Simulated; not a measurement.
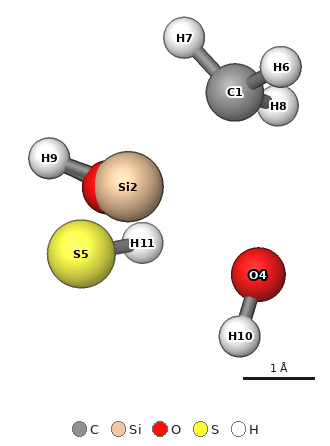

**Figure 1.** The input geometry (ball-and-stick view, seen at a tilt; atoms are numbered from 1 in the order of the input). Sticks are drawn by distance; a stretched bond gets none, so the picture shows separate pieces. Bond lengths as drawn: C–H 1.09 Å, H–O 0.96 Å, H–S 1.34 Å, H–Si 1.23 Å and O–Si 0.31 Å.

# Run report: CH$_{6}$O$_{2}$SSi, single-point calculation

- system: CH$_{6}$O$_{2}$SSi
- method: RKS wB97X/x2c-TZVPPall

Some settings of this run were made unusual or wrong on purpose. The geometry comes from this level: PBE0-D4/def2-TZVP. Figures and captions count atoms from 1; the log counts them from 0 in places.

## Input
```yaml
crystal:
  periodic: [false, false, false]
  atoms:
    - {symbol: C, position_ang: [-1.236305, 0.709077, 0.154602]}
    - {symbol: Si, position_ang: [1.025206, -0.296133, 1.619625]}
    - {symbol: O, position_ang: [0.975206, -0.596133, 1.569625]}
    - {symbol: O, position_ang: [1.460789, 1.053287, -0.438265]}
    - {symbol: S, position_ang: [0.436545, -1.861359, -1.108892]}
    - {symbol: H, position_ang: [-1.202267, 1.592130, 0.797651]}
    - {symbol: H, position_ang: [-1.989749, 0.021946, 0.544342]}
    - {symbol: H, position_ang: [-1.546055, 1.027765, -0.843118]}
    - {symbol: H, position_ang: [0.613317, -1.408298, 1.926411]}
    - {symbol: H, position_ang: [2.373551, 0.791577, -0.571514]}
    - {symbol: H, position_ang: [-0.249391, -1.296942, -2.116437]}
basis:
  gaussian: {orbitals: x2c-TZVPPall}
hamiltonian: {xc: {name: wB97X}}
output: {forces: true}
```

Hardware: 4 threads of Intel Xeon, 15 GiB of memory available, shared host.

Launched with:
```bash
dft run in.yaml --threads 4 --pin off --events-out ev --progress --plain --max-ram 10444MiB
```

## Log
```
Functional definition: wB97X
  name "wB97X"
  cite "Chai & Head-Gordon, J. Chem. Phys. 128, 084106 (2008) doi:10.1063/1.2834918"
  cite "Becke, J. Chem. Phys. 107, 8554 (1997) doi:10.1063/1.475007"
  parameter omega = 0.3/bohr
  parameter cx = 0.157706
  parameter cx1 = 0.726479
  parameter cx2 = 1.04760
  parameter cx3 = -5.70635
  parameter cx4 = 13.2794
  parameter css1 = -4.33879
  parameter css2 = 18.2308
  parameter css3 = -31.7430
  parameter css4 = 17.2901
  parameter cos1 = 2.37031
  parameter cos2 = -11.3995
  parameter cos3 = 6.58405
  parameter cos4 = -3.78132
  # The coefficients of nought are those of the uniform gas.
  exchange = spin_sum(e_x_unif_sr(omega)*poly(b97_u_x, 1 - cx, cx1, cx2, cx3, cx4)) + cx*exact_x_sr(omega)
      + exact_x_lr(omega)
  correlation = spin_sum(e_c_pw_same_spin*poly(b97_u_same, 1, css1, css2, css3, css4))
      + integral(e_c_pw_opposite_spin*poly(b97_u_opposite, 1, cos1, cos2, cos3, cos4))
1442 factors; their error is unknown
311 factors; integrals over basis functions are off by at most 1.1e-5 eV
mean field evaluation 1: about -22792.1637 eV, gradient 2.5e2 eV
mean field evaluation 2: about -21791.7254 eV, gradient 5.3e2 eV
mean field evaluation 4: about -22725.7961 eV, gradient 1.9e2 eV
mean field evaluation 8: about -22870.5013 eV, gradient 1.3e1 eV
mean field evaluation 16: about -22871.3224 eV, gradient 1.4e-1 eV
mean field evaluation 32: about -22871.3434 eV, gradient 2.0e-4 eV
a density is far from that of the atoms, so the factors are made again for it
1585 factors; integrals over basis functions are off by at most 9.5e-4 eV
311 factors; integrals over basis functions are off by at most 1.1e-5 eV
mean field -22871.34532614 eV, -840.5064379811 hartree, gradient 1.5e-5 eV, S^2 0.000000; 0 other end points of the search recorded, 0 dependent functions left out
the calculation of the forces begins
reference -22871.34529181 eV, -840.5064367194 hartree; 29, 29 occupied and 232, 232 virtual orbitals, 1585 factors
Total energy: -22871.34529181 eV, -840.5064367194 hartree
Relativity: scalar
Atom 0 at    -1.236305     0.709077     0.154602 Å, force    -1.388136     0.483227     1.960405 eV/Å
Atom 1 at     1.025206    -0.296133     1.619625 Å, force  1373.210299  8260.629379  1378.389558 eV/Å
Atom 2 at     0.975206    -0.596133     1.569625 Å, force -1367.925406 -8242.026207 -1392.001748 eV/Å
Atom 3 at     1.460789     1.053287    -0.438265 Å, force    -0.118976    -1.722247     3.042548 eV/Å
Atom 4 at     0.436545    -1.861359    -1.108892 Å, force     0.163985    -0.645686     1.040085 eV/Å
Atom 5 at    -1.202267     1.592130     0.797651 Å, force     0.655015    -0.381887    -0.080473 eV/Å
Atom 6 at    -1.989749     0.021946     0.544342 Å, force     0.613844    -0.342647     0.045338 eV/Å
Atom 7 at    -1.546055     1.027765    -0.843118 Å, force     1.520136    -0.668211    -0.425916 eV/Å
Atom 8 at     0.613317    -1.408298     1.926411 Å, force    -6.886651   -15.856324     7.638681 eV/Å
Atom 9 at     2.373551     0.791577    -0.571514 Å, force     0.262753    -0.012780    -0.143374 eV/Å
Atom 10 at    -0.249391    -1.296942    -2.116437 Å, force    -0.106863     0.543384     0.534897 eV/Å
Dipole moment:    -0.390075     0.043456     0.254975 e Å
```

## What the run reported

| quantity | value |
| --- | --- |
| outcome | converged |
| total energy | −22871.3453 eV |
| SCF solution under orbital rotations | stable |
| largest force (length of the vector) | 8486.676 eV/Å |
| dipole moment | 2.25 D |
| wall time | 19 s (CPU time 71 s) |
| peak memory | 1.1 GiB |

## What went wrong

This input holds a deliberate fault: two atoms are placed far too close. The run converged all the same; its numbers are those of the faulty input and shouldn't be used.
